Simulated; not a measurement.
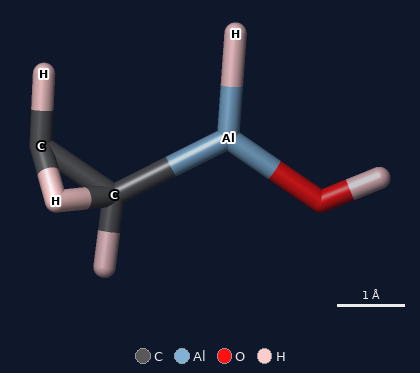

Figure 1. The structure as given in the input (stick view, seen on its broad side). Sticks mark near contacts.

Geometry relaxation, with input and output: C₂H₅AlO (part 1 of 2)

C₂H₅AlO, computed with RKS PBE-D4/def2-SVP.

Input file
```yaml
crystal:
  periodic: [false, false, false]
  atoms:
    - {symbol: C, position_ang: [-0.627400, 0.800625, 1.495541]}
    - {symbol: C, position_ang: [-0.833870, 0.160943, 0.341530]}
    - {symbol: Al, position_ang: [0.688278, -0.372397, -0.718127]}
    - {symbol: O, position_ang: [0.417607, -1.184672, -2.183951]}
    - {symbol: H, position_ang: [-1.230421, 0.024136, 1.314994]}
    - {symbol: H, position_ang: [0.375173, 1.028886, 1.854146]}
    - {symbol: H, position_ang: [-1.867294, -0.029017, 0.054525]}
    - {symbol: H, position_ang: [2.163721, -0.057001, -0.227611]}
    - {symbol: H, position_ang: [1.121029, -1.478249, -2.759859]}
basis:
  gaussian: {orbitals: def2-SVP}
hamiltonian: {xc: pbe, dispersion: d4}
relax: {f_tol: 0.03, max_steps: 250}
```

Run as:
```bash
dft run in.yaml --threads 2 --pin off --events-out ev --progress --plain --max-ram 4352MiB
```

Log
```
Functional definition: PBE
  name "PBE"
  cite "Perdew, Burke & Ernzerhof, Phys. Rev. Lett. 77, 3865 (1996) doi:10.1103/PhysRevLett.77.3865"
  parent pbe
  parameter kappa = 0.804
  parameter beta = 0.06672455060314922
  exchange = pbe_x(kappa = kappa, mu = beta*pi^2/3)
  correlation = pbe_c(beta = beta)
942 factors; their error is unknown
mean field evaluation 1: about -10767.0532 eV, gradient 7.8e1 eV
mean field evaluation 2: about -10709.9579 eV, gradient 1.7e2 eV
mean field evaluation 4: about -10780.3098 eV, gradient 1.4e1 eV
mean field evaluation 8: about -10780.8126 eV, gradient 8.5e-2 eV
mean field evaluation 16: about -10780.7638 eV, gradient 2.0e-5 eV
mean field -10780.76384699 eV, -396.1857639128 hartree, gradient 2.0e-5 eV, S^2 0.000000; 0 other end points of the search recorded, 0 dependent functions left out
the calculation of the forces begins
reference -10780.76388360 eV, -396.1857652582 hartree; 19, 19 occupied and 66, 66 virtual orbitals, 942 factors
relax step   1: F+E_penalty+E_count = -10780.90359147 eV  Δ(F+E_penalty+E_count) = +0.000e0 eV  max|allowed force component| = 8.452e0 eV/Å  Δτ_max = 0.0000 Å  (27 SCF iters, accepted)
these checks for a lower state are left out or cut short: starts, cluster_reference, orbital_swaps, neighbouring_geometries, increment
942 factors; their error is unknown
mean field -10782.14901338 eV, -396.2366678386 hartree, gradient 1.7e-5 eV, S^2 0.000000; 0 other end points of the search recorded, 0 dependent functions left out
the calculation of the forces begins
reference -10782.14905005 eV, -396.2366691864 hartree; 19, 19 occupied and 66, 66 virtual orbitals, 942 factors
relax step   2: F+E_penalty+E_count = -10782.28746823 eV  Δ(F+E_penalty+E_count) = -1.384e0 eV  max|allowed force component| = 4.586e0 eV/Å  Δτ_max = 0.1345 Å  (30 SCF iters, accepted)
these checks for a lower state are left out or cut short: starts, cluster_reference, orbital_swaps, neighbouring_geometries, increment
942 factors; their error is unknown
mean field -10783.10336425 eV, -396.2717395863 hartree, gradient 2.2e-5 eV, S^2 0.000000; 0 other end points of the search recorded, 0 dependent functions left out
the calculation of the forces begins
reference -10783.10340088 eV, -396.2717409323 hartree; 19, 19 occupied and 66, 66 virtual orbitals, 942 factors
relax step   3: F+E_penalty+E_count = -10783.24689485 eV  Δ(F+E_penalty+E_count) = -9.594e-1 eV  max|allowed force component| = 3.282e0 eV/Å  Δτ_max = 0.1948 Å  (30 SCF iters, accepted)
these checks for a lower state are left out or cut short: starts, cluster_reference, orbital_swaps, neighbouring_geometries, increment
942 factors; their error is unknown
mean field evaluation 32: about -10783.7140 eV, gradient 7.8e0 eV
mean field -10783.97662904 eV, -396.3038314755 hartree, gradient 2.1e-5 eV, S^2 0.000000; 0 other end points of the search recorded, 0 dependent functions left out
the calculation of the forces begins
reference -10783.97666568 eV, -396.3038328219 hartree; 19, 19 occupied and 66, 66 virtual orbitals, 942 factors
relax step   4: F+E_penalty+E_count = -10784.12038564 eV  Δ(F+E_penalty+E_count) = -8.735e-1 eV  max|allowed force component| = 3.516e0 eV/Å  Δτ_max = 0.1909 Å  (29 SCF iters, accepted)
these checks for a lower state are left out or cut short: starts, cluster_reference, orbital_swaps, neighbouring_geometries, increment
942 factors; their error is unknown
mean field -10784.80775253 eV, -396.3343747002 hartree, gradient 1.8e-5 eV, S^2 0.000000; 0 other end points of the search recorded, 0 dependent functions left out
the calculation of the forces begins
reference -10784.80778961 eV, -396.3343760629 hartree; 19, 19 occupied and 66, 66 virtual orbitals, 942 factors
relax step   5: F+E_penalty+E_count = -10784.95133068 eV  Δ(F+E_penalty+E_count) = -8.309e-1 eV  max|allowed force component| = 3.321e0 eV/Å  Δτ_max = 0.1970 Å  (35 SCF iters, accepted)
these checks for a lower state are left out or cut short: starts, cluster_reference, orbital_swaps, neighbouring_geometries, increment
942 factors; their error is unknown
mean field -10785.42951328 eV, -396.3572239864 hartree, gradient 5.8e-6 eV, S^2 0.000000; 0 other end points of the search recorded, 0 dependent functions left out
the calculation of the forces begins
reference -10785.42955087 eV, -396.3572253677 hartree; 19, 19 occupied and 66, 66 virtual orbitals, 942 factors
relax step   6: F+E_penalty+E_count = -10785.57333813 eV  Δ(F+E_penalty+E_count) = -6.220e-1 eV  max|allowed force component| = 1.397e0 eV/Å  Δτ_max = 0.1999 Å  (28 SCF iters, accepted)
these checks for a lower state are left out or cut short: starts, cluster_reference, orbital_swaps, neighbouring_geometries, increment
942 factors; their error is unknown
mean field -10785.65145972 eV, -396.3653803677 hartree, gradient 8.9e-6 eV, S^2 0.000000; 0 other end points of the search recorded, 0 dependent functions left out
the calculation of the forces begins
reference -10785.65149717 eV, -396.3653817439 hartree; 19, 19 occupied and 66, 66 virtual orbitals, 942 factors
relax step   7: F+E_penalty+E_count = -10785.79554282 eV  Δ(F+E_penalty+E_count) = -2.222e-1 eV  max|allowed force component| = 8.528e-1 eV/Å  Δτ_max = 0.2000 Å  (29 SCF iters, accepted)
these checks for a lower state are left out or cut short: starts, cluster_reference, orbital_swaps, neighbouring_geometries, increment
942 factors; their error is unknown
mean field evaluation 64: about -10785.7149 eV, gradient 3.8e-4 eV
mean field -10785.71488351 eV, -396.3677111489 hartree, gradient 4.8e-6 eV, S^2 0.000000; 0 other end points of the search recorded, 0 dependent functions left out
the calculation of the forces begins
reference -10785.71492088 eV, -396.3677125221 hartree; 19, 19 occupied and 66, 66 virtual orbitals, 942 factors
relax step   8: F+E_penalty+E_count = -10785.85819824 eV  Δ(F+E_penalty+E_count) = -6.266e-2 eV  max|allowed force component| = 5.459e-1 eV/Å  Δτ_max = 0.2000 Å  (27 SCF iters, accepted)
these checks for a lower state are left out or cut short: starts, cluster_reference, orbital_swaps, neighbouring_geometries, increment
942 factors; their error is unknown
mean field -10785.71207914 eV, -396.3676080900 hartree, gradient 1.2e-5 eV, S^2 0.000000; 0 other end points of the search recorded, 0 dependent functions left out
the calculation of the forces begins
reference -10785.71211639 eV, -396.3676094591 hartree; 19, 19 occupied and 66, 66 virtual orbitals, 942 factors
relax step   9: F+E_penalty+E_count = -10785.85442627 eV  Δ(F+E_penalty+E_count) = +3.772e-3 eV  max|allowed force component| = 6.806e-1 eV/Å  Δτ_max = 0.1324 Å  (28 SCF iters, rejected (line search))
these checks for a lower state are left out or cut short: starts, cluster_reference, orbital_swaps, neighbouring_geometries, increment
942 factors; their error is unknown
mean field -10785.74757587 eV, -396.3689125708 hartree, gradient 1.8e-5 eV, S^2 0.000000; 0 other end points of the search recorded, 0 dependent functions left out
the calculation of the forces begins
reference -10785.74761310 eV, -396.3689139391 hartree; 19, 19 occupied and 66, 66 virtual orbitals, 942 factors
relax step  10: F+E_penalty+E_count = -10785.89057786 eV  Δ(F+E_penalty+E_count) = -3.238e-2 eV  max|allowed force component| = 2.522e-1 eV/Å  Δτ_max = 0.0659 Å  (29 SCF iters, accepted)
these checks for a lower state are left out or cut short: starts, cluster_reference, orbital_swaps, neighbouring_geometries, increment
942 factors; their error is unknown
mean field -10785.75306774 eV, -396.3691143933 hartree, gradient 2.0e-5 eV, S^2 0.000000; 0 other end points of the search recorded, 0 dependent functions left out
the calculation of the forces begins
reference -10785.75310489 eV, -396.3691157587 hartree; 19, 19 occupied and 66, 66 virtual orbitals, 942 factors
relax step  11: F+E_penalty+E_count = -10785.89562659 eV  Δ(F+E_penalty+E_count) = -5.049e-3 eV  max|allowed force component| = 3.941e-1 eV/Å  Δτ_max = 0.0929 Å  (29 SCF iters, accepted)
these checks for a lower state are left out or cut short: starts, cluster_reference, orbital_swaps, neighbouring_geometries, increment
942 factors; their error is unknown
mean field -10785.75713776 eV, -396.3692639638 hartree, gradient 6.1e-6 eV, S^2 0.000000; 0 other end points of the search recorded, 0 dependent functions left out
the calculation of the forces begins
reference -10785.75717490 eV, -396.3692653289 hartree; 19, 19 occupied and 66, 66 virtual orbitals, 942 factors
relax step  12: F+E_penalty+E_count = -10785.89978715 eV  Δ(F+E_penalty+E_count) = -4.161e-3 eV  max|allowed force component| = 2.474e-2 eV/Å  Δτ_max = 0.0218 Å  (31 SCF iters, accepted)
942 factors; their error is unknown
mean field evaluation 96: about -10785.8055 eV, gradient 1.9e-1 eV
```

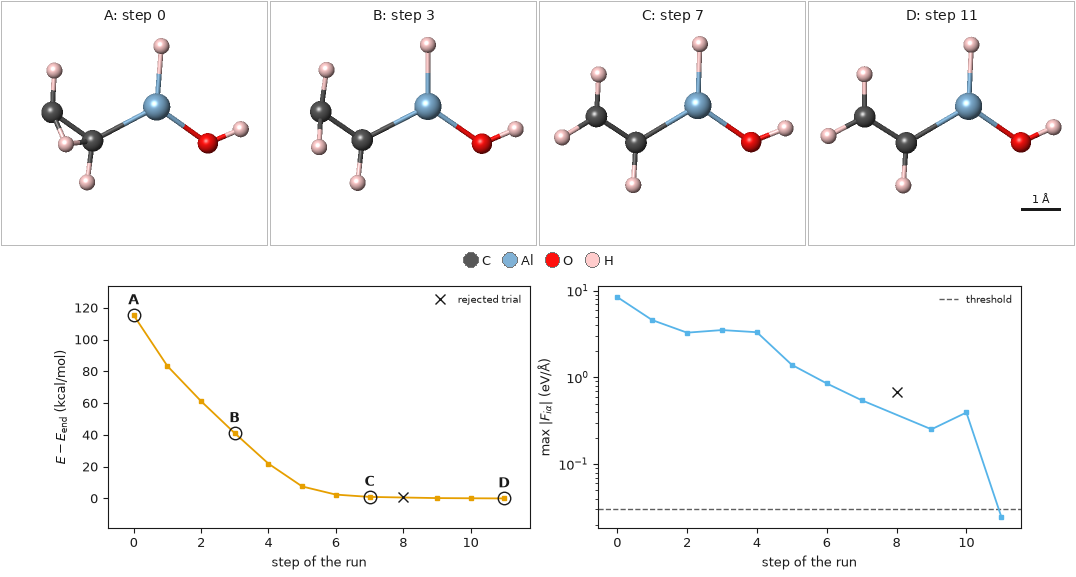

Figure 2. Frames of the relaxation (ball-and-stick view, seen at a tilt) above the curves, on which the letters mark them (the first geometry is step 0 here and step 1 in the log).

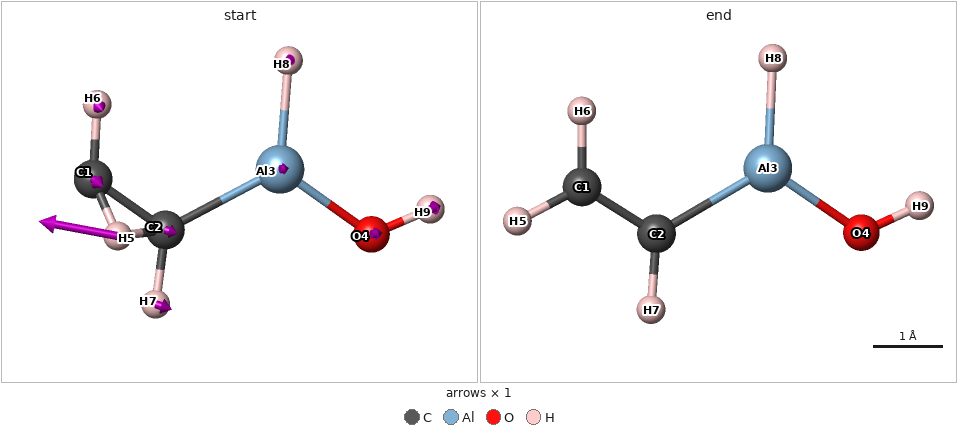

Figure 3. Before (left) and after (right) the relaxation, at one scale (ball-and-stick view, seen at a tilt). The pink arrows give the displacements, at true length. The largest move after the best rigid fit is that of H5, 1.17 Å. Largest moves by element: H 1.17 Å, C 0.22 Å, O 0.18 Å, Al 0.14 Å. Distances before and after: C2–H5 1.060 → 2.165 Å, C1–H5 1.000 → 1.107 Å, Al3–O4 1.698 → 1.723 Å, C1–H6 1.089 → 1.107 Å. Bonds break: C2–H5 (1.06 → 2.17 Å). Among the angles that change: C2–C1–H5 51.6° → 123.0°, H5–C1–H6 141.1° → 115.0°. Over 11 geometry steps the energy falls by 115.2 kcal/mol. The largest force component goes from 8.5 to 0.025 eV/Å. The line search rejected the trial step at point 8 (counted from 0) and went back. (Atoms are counted from 1 in the order of the input.)

Cost: the run behind this (9 atoms in its input) took 18 s on 2 threads of Arm Neoverse V1. The host was shared with other jobs. The program was a development build.
